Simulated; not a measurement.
## Ta$_{3}$Si: single-point calculation

- system: Ta$_{3}$Si (slab, 4 atoms in the cell)
- method: DFT, RPBE, plane waves, PAW, PAW set soft_1, no spin polarisation

The structure derives from an entry of the Crystallography Open Database. Figures and captions count atoms from 1; the log counts them from 0 in places.

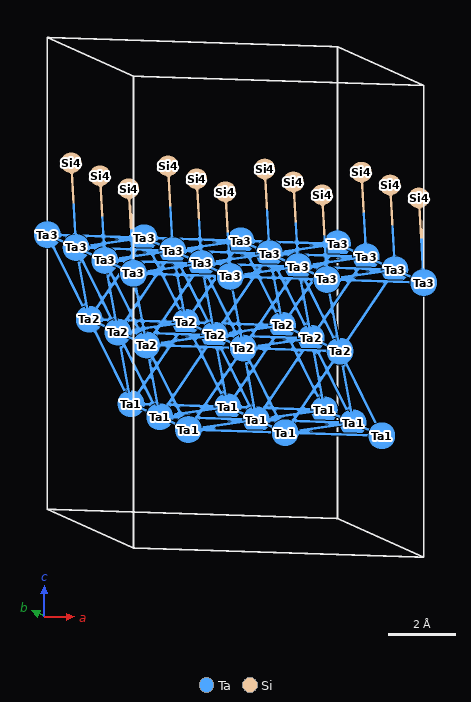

The structure as given in the input (ball-and-stick view of the 3 × 3 repeat of the cell, with the vacuum cut short, seen slightly off an axis; atoms are numbered from 1 in the order of the input). Near neighbours in the crystal (not all of them lie inside the picture): Ta has 9 Ta at 2.96 to 2.99 Å; Ta has 12 Ta at 2.96 to 2.99 Å; Ta has 1 Si at 2.55 Å and 9 Ta at 2.96 to 2.99 Å; Si has 1 Ta at 2.55 Å.

### The input
```yaml
crystal:
  lattice:
    - [2.9861803524, 0.0, 0.0]
    - [-1.4930901762, 2.5861080454, 0.0]
    - [0.0, 0.0, 20.3075821371]
  atoms:
    - { symbol: Ta, position: [0.6666666667, 0.3333333333, 0.1969707655] }
    - { symbol: Ta, position: [0.3333333333, 0.6666666667, 0.3153261451] }
    - { symbol: Ta, position: [0.0, 0.0, 0.433709049] }
    - { symbol: Si, position: [0.0, 0.1666666667, 0.5570915926] }
basis:
  ecutwfc: 420
  precision: f64
kpoints:
  mp_grid: { grid: [9, 9, 1] }
hamiltonian:
  xc: rpbe
  pseudopotentials: { kind: paw, paw: { folder: soft_1 } }
scf:
  occupations: { method: gaussian, width: 0.1 }
  eigensolver: { kind: davidson }
  initial_density: { chi_scale: 0.1 }
output:
  forces: true
  eigenvalues: true
efield:
  axis: 3
  dipole_correction: true
  ramp_width: 0.04
```

Hardware: 1 thread of Intel Xeon @ 2.50GHz (Skylake/Cascade Lake), 32 GiB of memory available, shared host.

Run as:
```bash
dft run input.yaml --threads 1 --pin off --max-ram 3072MiB --backend cpu --events-out ev --progress --plain --runs-dir out
```

### Log
```
Engine: dft, x86_64-unknown-linux-gnu
Pseudopotentials: kind: paw
Pseudopotential: Ta, paw, valence charge 13, recommended cutoff 420 eV (normal), [file]
Pseudopotential: Si, paw, valence charge 4, recommended cutoff 420 eV (normal), [file]
Functional definition: RPBE
  parameter kappa = 0.804
  parameter beta = 0.06672455060314922
  exchange = rpbe_x(kappa = kappa, mu = beta*pi^2/3)
  correlation = pbe_c(beta = beta)
Crystal: 4 atoms, lattice volume = 156.827 Å³
Basis set: ecut = 420 eV, 2983 PW (Γ), exchange–correlation on 40×40×288 points (8 copies of the dense FFT grid, shifted against one another)
Bands: 26, of which v1, the nominal top of the filled ones, is band 22 counted from 1 (21 counted from 0)
Symmetry: 1 space group operations
Space group: P1 (ITA 1), of the structure as read, at distance tolerance 5.4e-5 Å
k-points: 41 of 81 (time reversal used)
Non-local potential: Ta, projectors of the file, l = 0: 3, l = 1: 2, l = 2: 2, l = 3: 1
Non-local potential: Si, projectors of the file, l = 0: 2, l = 1: 2, l = 2: 1
PAW form: soft (Blöchl's): semilocal exchange-correlation on the pseudo side does not see the compensation charge
PAW frozen core: Ta, regenerated for the run's functional, and the local potential with it (the file was generated under x = pbe(κ = 0.804, μ = 0.2195149727645171), c = pbe(β = 0.06672455060314922))
PAW frozen core: Si, regenerated for the run's functional, and the local potential with it (the file was generated under x = pbe(κ = 0.804, μ = 0.2195149727645171), c = pbe(β = 0.06672455060314922))
PAW one-centre angular grid: Ta, 590 points (default); XC on 64 Gauss nodes
PAW one-centre angular grid: Si, 110 points (default); XC on 64 Gauss nodes
Initial density: superposition of atomic densities (chi_scale 0.1, normalization cell, long waves kept whole (reshape's long-wave potential 1.99 eV rms))
Initial wavefunctions: pseudopotential atomic-orbital guess
Functional: x = rpbe, c = pbe(β = 0.06672455060314922)
SCF iter   1: F=—  HF=-30501.494853 eV  |F-HF|=—  |Δ(HF+E_count)|=         —  Δρ=1.15e-1  dr2=9.34e2  ethr=1.00e-1  p=-0.494 e·Å  D=-5.70e-1 V/Å  ΔV_dip=11.57 eV  dr2_dipole=5.73e2  V_vac-E_F(+/−)=14.75/3.18 eV  ⟨swp⟩=4.1  Hψ=3152  notcnv=0
efield: sawtooth ramp at fractional position 0.8570 (placed from the atoms, in the widest stretch of the axis that holds none; the zero of the levels goes with the place), width 0.0400; the density the first Hamiltonian is built on has a dipole p = -0.494 e·Å; the dipole correction subtracts the counter field D = -5.70e-1 V/Å, which shifts the + side's vacuum level by +11.57 eV against the − side's; the planar-averaged density in the ramp window peaks in size at 9.1e-6 e/Å³
preconditioner: auto → LDOS  [metal: Δε(μ)=0.048 eV  Ē_g=4.797 eV  σ=0.100 eV  W_gap=0.26  n_scr=14 (ndim 8)  ℏωp=12.9 eV  f_vac=0.433  D(μ)=3.25/eV (n_scr^D=12)  β→1.0]
SCF iter   2: F=—  HF=-30708.953416 eV  |F-HF|=—  |Δ(HF+E_count)|=    2.07e2  Δρ=2.67e-1  dr2=7.45e3  ethr=1.00e-1  p=1.227 e·Å  D=1.42e0 V/Å  ΔV_dip=-28.74 eV  dr2_dipole=8.34e3  V_vac-E_F(+/−)=-15.32/13.42 eV  ⟨swp⟩=10.6  Hψ=5571  notcnv=0  recentre
SCF iter   3: F=—  HF=-30482.312370 eV  |F-HF|=—  |Δ(HF+E_count)|=    2.27e2  Δρ=7.09e-2  dr2=1.61e2  ethr=1.00e-1  p=-0.378 e·Å  D=-4.37e-1 V/Å  ΔV_dip=8.87 eV  dr2_dipole=9.22e0  V_vac-E_F(+/−)=11.31/2.76 eV  ⟨swp⟩=9.9  Hψ=5201  notcnv=0  defer=21
SCF iter   4: F=—  HF=-30480.697302 eV  |F-HF|=—  |Δ(HF+E_count)|=    1.62e0  Δρ=6.37e-2  dr2=1.37e2  ethr=1.00e-1  p=-0.596 e·Å  D=-6.88e-1 V/Å  ΔV_dip=13.97 eV  dr2_dipole=1.03e1  V_vac-E_F(+/−)=16.55/2.99 eV  ⟨swp⟩=2.6  Hψ=2122  notcnv=0  defer=3
SCF iter   5: F=—  HF=-30476.939214 eV  |F-HF|=—  |Δ(HF+E_count)|=    3.76e0  Δρ=4.26e-2  dr2=7.08e1  ethr=1.00e-1  p=-0.567 e·Å  D=-6.54e-1 V/Å  ΔV_dip=13.27 eV  dr2_dipole=2.03e1  V_vac-E_F(+/−)=16.18/3.29 eV  ⟨swp⟩=2.2  Hψ=1860  notcnv=0  defer=1
SCF iter   6: F=—  HF=-30475.359208 eV  |F-HF|=—  |Δ(HF+E_count)|=    1.58e0  Δρ=2.77e-2  dr2=1.01e1  ethr=1.00e-1  p=-0.813 e·Å  D=-9.38e-1 V/Å  ΔV_dip=19.05 eV  dr2_dipole=9.29e-1  V_vac-E_F(+/−)=22.45/3.96 eV  ⟨swp⟩=4.3  Hψ=2379  notcnv=0
SCF iter   7: F=—  HF=-30474.871797 eV  |F-HF|=—  |Δ(HF+E_count)|=   4.87e-1  Δρ=1.97e-2  dr2=9.19e0  ethr=2.35e-2  p=-0.718 e·Å  D=-8.28e-1 V/Å  ΔV_dip=16.82 eV  dr2_dipole=8.89e0  V_vac-E_F(+/−)=20.27/3.91 eV  ⟨swp⟩=4.9  Hψ=2334  notcnv=0  defer=2
SCF iter   8: F=—  HF=-30474.854248 eV  |F-HF|=—  |Δ(HF+E_count)|=   1.75e-2  Δρ=1.36e-2  dr2=5.13e0  ethr=2.14e-2  p=-0.706 e·Å  D=-8.14e-1 V/Å  ΔV_dip=16.54 eV  dr2_dipole=1.14e0  V_vac-E_F(+/−)=20.68/4.57 eV  ⟨swp⟩=2.2  Hψ=2143  notcnv=0  defer=1
SCF iter   9: F=—  HF=-30474.661523 eV  |F-HF|=—  |Δ(HF+E_count)|=   1.93e-1  Δρ=1.31e-2  dr2=7.30e0  ethr=1.19e-2  p=-0.649 e·Å  D=-7.49e-1 V/Å  ΔV_dip=15.21 eV  dr2_dipole=2.32e-1  V_vac-E_F(+/−)=19.69/4.87 eV  ⟨swp⟩=2.2  Hψ=2141  notcnv=0
SCF iter  10: F=—  HF=-30473.706760 eV  |F-HF|=—  |Δ(HF+E_count)|=   9.55e-1  Δρ=9.99e-3  dr2=4.06e0  ethr=1.19e-2  p=-0.347 e·Å  D=-4.01e-1 V/Å  ΔV_dip=8.13 eV  dr2_dipole=6.78e-1  V_vac-E_F(+/−)=12.70/4.81 eV  ⟨swp⟩=3.0  Hψ=2176  notcnv=0
iter 11 solved again at ethr=3.12e-4 eV; its pass at ethr=9.45e-3 eV (dr2=1.34e-1 eV) is discarded
SCF iter  11: F=—  HF=-30473.377373 eV  |F-HF|=—  |Δ(HF+E_count)|=   3.29e-1  Δρ=3.96e-3  dr2=1.61e-1  ethr=3.12e-4  p=-0.014 e·Å  D=-1.63e-2 V/Å  ΔV_dip=0.33 eV  dr2_dipole=8.53e-2  V_vac-E_F(+/−)=4.95/4.65 eV  ⟨swp⟩=6.0  Hψ=5014  notcnv=0
eigensolver tolerance schedule calibrated: the retry pair's looser diagonalisation under-reported the residual by θ = 0.17 (0.11/decade); ethr = c·dr2/N_el runs at the constant in force after the calibration composes with the one it found (an armed cap, an earlier calibration), c = 7.9e-2
SCF iter  12: F=—  HF=-30473.375909 eV  |F-HF|=—  |Δ(HF+E_count)|=   1.46e-3  Δρ=2.73e-3  dr2=1.05e-1  ethr=2.97e-4  p=-0.046 e·Å  D=-5.25e-2 V/Å  ΔV_dip=1.07 eV  dr2_dipole=2.54e-2  V_vac-E_F(+/−)=5.57/4.51 eV  ⟨swp⟩=4.3  Hψ=2697  notcnv=0
SCF iter  13: F=—  HF=-30473.364463 eV  |F-HF|=—  |Δ(HF+E_count)|=   1.14e-2  Δρ=9.86e-4  dr2=1.56e-2  ethr=1.94e-4  p=-0.025 e·Å  D=-2.89e-2 V/Å  ΔV_dip=0.59 eV  dr2_dipole=2.31e-3  V_vac-E_F(+/−)=5.07/4.49 eV  ⟨swp⟩=3.0  Hψ=2111  notcnv=0
SCF iter  14: F=—  HF=-30473.363764 eV  |F-HF|=—  |Δ(HF+E_count)|=   6.99e-4  Δρ=2.39e-4  dr2=5.87e-4  ethr=2.89e-5  p=-0.017 e·Å  D=-2.00e-2 V/Å  ΔV_dip=0.41 eV  dr2_dipole=9.28e-5  V_vac-E_F(+/−)=4.87/4.47 eV  ⟨swp⟩=3.7  Hψ=2096  notcnv=0
SCF iter  15: F=—  HF=-30473.363839 eV  |F-HF|=—  |Δ(HF+E_count)|=   7.44e-5  Δρ=5.44e-5  dr2=1.53e-5  ethr=1.08e-6  p=-0.016 e·Å  D=-1.88e-2 V/Å  ΔV_dip=0.38 eV  dr2_dipole=1.49e-6  V_vac-E_F(+/−)=4.84/4.46 eV  ⟨swp⟩=4.5  Hψ=2596  notcnv=0
SCF iter  16: F=—  HF=-30473.363845 eV  |F-HF|=—  |Δ(HF+E_count)|=   6.95e-6  Δρ=1.99e-5  dr2=1.61e-6  ethr=2.83e-8  p=-0.016 e·Å  D=-1.86e-2 V/Å  ΔV_dip=0.38 eV  dr2_dipole=9.10e-8  V_vac-E_F(+/−)=4.84/4.46 eV  ⟨swp⟩=3.9  Hψ=2529  notcnv=0
SCF iter  17: F=—  HF=-30473.363846 eV  |F-HF|=—  |Δ(HF+E_count)|=   2.35e-7  Δρ=8.24e-6  dr2=3.48e-7  ethr=2.98e-9  p=-0.016 e·Å  D=-1.86e-2 V/Å  ΔV_dip=0.38 eV  dr2_dipole=9.71e-8  V_vac-E_F(+/−)=4.84/4.46 eV  ⟨swp⟩=3.4  Hψ=2621  notcnv=0
SCF iter  18: F=-30473.363846 eV  HF=-30473.363846 eV  |F-HF|=2.96e-8  |Δ(HF+E_count)|=   4.39e-8  Δρ=2.71e-6  dr2=4.41e-8  ethr=6.44e-10  p=-0.016 e·Å  D=-1.87e-2 V/Å  ΔV_dip=0.38 eV  dr2_dipole=2.66e-9  V_vac-E_F(+/−)=4.84/4.46 eV  ⟨swp⟩=4.1  Hψ=2440  notcnv=0
WARN: efield: at this solve's end the planar-averaged density reaches 1.09e-5 e/Å³ inside the ramp window [0.8078, 0.9463] (bound 1e-5 e/Å³), and -4.55e-6 e/Å³ on another of its planes; the window's nearer edge stands 5.09 Å from this solve's nearest atom along the axis. Its work functions, free energy, forces, stress, dipole, levels and responses can be off, and this figure does not tell by how much. A short vacuum, a low `basis.ecutwfc` or `basis.ecutrho_ratio` and negative occupations (`scf.occupations.method`) can put density there. See the manual's quickstart, § The vacuum guard
SCF 1 converged in 18 iterations: F = -30473.363846 eV  dr2 = 4.41e-8
  Residual-converged pass: ⟨swp⟩=4.7  Hψ=3130  notcnv=0  max |occ|·‖R‖ = 6.6e-6 eV (tolerance 6.7e-6 eV)  dr2=4.87e-8  dr2_onsite=2.13e-10  max |Δocc| = 2.7e-8
  greatest PAW one-centre occupation: 0.999 electrons in one spin orbital (limit 2), on the Ta atom at site 1 (counted from 0), in its partial waves of l = 0
```

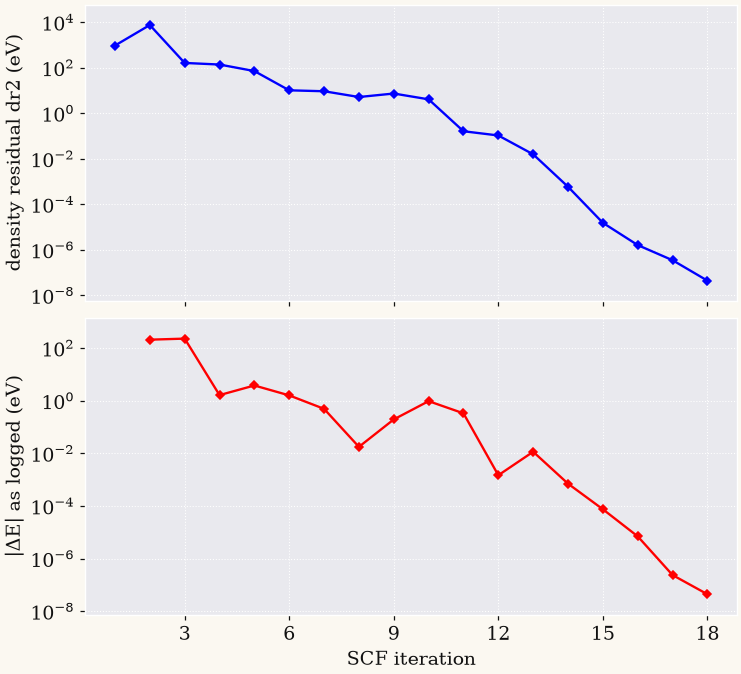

Convergence of the self-consistent field: density residual dr2 and size of the energy change against the SCF iteration. The residual comes down, with one marked jump up, by a factor of about 8, at step 2.

```
SCF converged after 18 iterations
Free energy (F): -30473.363846 eV
Harris-Foulkes:  -30473.363846 eV  (|F-HF|=2.96e-8)
Internal energy: -30473.337127 eV  (E = F + TS)
E sigma→0 (E₀):  -30473.350486 eV
Entropy (-TS):   -0.026719 eV (-6.680 meV/atom)
Fermi energy:    5.061750 eV
Dipole field:    D = -0.018573 V/Å  (p = -0.016097 e·Å, saw-weighted, corrected)
Work function:   Φ+ = 4.8380 eV   Φ− = 4.4607 eV
Levels:          The Fermi level and band energies are counted from a zero that moves with the ramp; work functions are not
Vacuum region:   at the solve's end the planar-averaged density reaches 1.09e-5 e/Å³ inside the ramp window [0.8078, 0.9463] (bound 1e-5 e/Å³), and -4.55e-6 e/Å³ on another of its planes
--- Per-component energies (eV) ---
  E_band       = -855.890759
  E_kinetic    = 1210.132890
  E_local      = -27815.687068  (includes V_loc(G=0)·N_el)
  E_nonlocal   = -13.387677
  E_hartree    = 13405.838352
  E_xc         = -1016.766576
  E_vxc        = -740.917112  (∫ρ·V_xc dr)
  E_paw        = -25463.444324  (= ΣΔE_a)
  E_vpaw       = -307.035653  (= ΣTr[D̂ρ^β])
  E_aug_tail   = 0.000322  (compensation charges beyond the density's cutoff)
  E_efield     = 0.000150  (sawtooth field / dipole correction)
  E_vefield    = -0.635644  (∫n·V_field dr)
  E_ewald      = 9220.084324
  E_core_change = -0.107517  (= ΣΔE_core)
  E_smearing   = -0.026719  (= −TS)
  E_closure    = 0.000000  (closes the sum)
  Σ components = -30473.363846   (vs F -30473.363846, Δ=0.00e0)
--- Forces (eV/Å), atoms counted from 1 ---
  atom   1  Ta     0.01703484    -0.02527110    -0.43307316
  atom   2  Ta    -0.07977740     0.13218841    -0.38712289
  atom   3  Ta     0.31951531    -0.52529390     0.71465464
  atom   4  Si    -0.25677174     0.41837293     0.10556741
  max |Σ_I F_I| component: 2.60e-5 eV/Å
--- Band table (eV; the first three rows and the last of 41) ---
  k-point 0: bands = ["-62.7908", "-62.6534", "-62.6016", "-29.6191", "-29.2616", "-28.8320", "-28.8284", "-28.8205", "-28.7548", "-28.7496", "-28.6848", "-28.6806", "-4.9380", "-2.4185", "-0.8114", "0.1948", "2.5364", "4.5206", "5.0420", "5.3564", "5.3718", "5.3765", "5.6523", "5.6644", "5.8707", "5.8742"]
  k-point 1: bands = ["-62.7838", "-62.6457", "-62.5962", "-29.5912", "-29.2612", "-28.9289", "-28.8775", "-28.8532", "-28.7873", "-28.7748", "-28.7621", "-28.7010", "-4.6710", "-2.0092", "-0.4040", "0.6326", "2.6941", "4.2583", "4.6741", "4.8863", "5.2999", "5.4709", "5.6980", "5.7506", "5.9045", "6.2670"]
  k-point 2: bands = ["-62.7659", "-62.6261", "-62.5827", "-29.5243", "-29.2991", "-29.1388", "-29.0786", "-28.9538", "-28.9156", "-28.8344", "-28.8044", "-28.7443", "-3.8908", "-0.9419", "0.5689", "1.6397", "3.0024", "3.4653", "3.9312", "4.4891", "4.7194", "5.0801", "5.8534", "6.2084", "6.7369", "6.8995"]
  k-point 40: bands = ["-62.7353", "-62.5909", "-62.5612", "-29.5523", "-29.5154", "-29.4179", "-29.2500", "-29.0662", "-29.0421", "-28.9747", "-28.8733", "-28.8466", "-1.7115", "0.8975", "1.4248", "2.2467", "2.4831", "2.8649", "3.6155", "4.0548", "4.8695", "5.0526", "5.4191", "5.7506", "6.4799", "7.0894"]
```

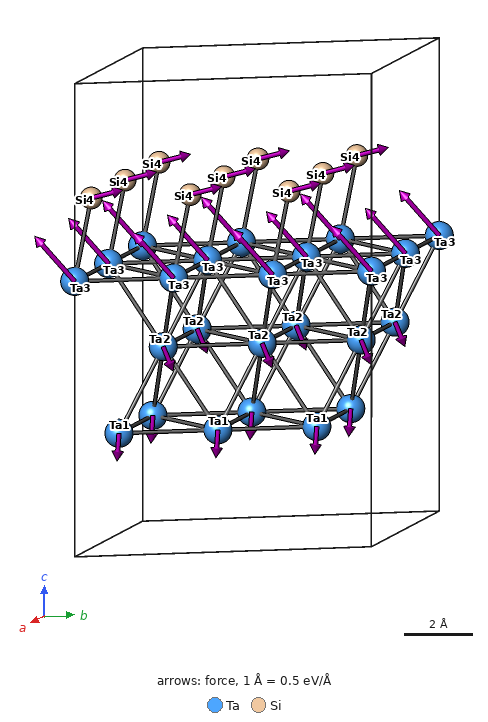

Forces on the atoms as pink arrows (ball-and-stick view of the 2 × 3 repeat of the cell, with the vacuum cut short, seen slightly off an axis; atoms are numbered from 1 in the order of the input). The largest act on Ta3 (0.94 eV/Å); Si4 (0.50 eV/Å); Ta1 (0.43 eV/Å); Ta2 (0.42 eV/Å). The geometry is not a stationary point of this energy.

### Key numbers

| quantity | value |
| --- | --- |
| outcome | converged |
| electrons treated | 43 |
| free energy | −30473.3638 eV |
| Fermi energy | 5.062 eV |
| gap on the k-point mesh | none (metallic) |
| largest force (length of the vector) | 0.943 eV/Å |
| wall time | 34 s |
| peak memory | 0.4 GiB |

### Remarks

Settings chosen away from the usual ones: hamiltonian.xc set to rpbe (from pbe); scf.eigensolver.kind set to davidson; basis.precision set to f64; scf.initial_density.chi_scale set to 0.1. Notes on the run: the density in the vacuum is higher than it should be, so vacuum levels may be off. Spin–orbit coupling is left out, which matters for Ta.
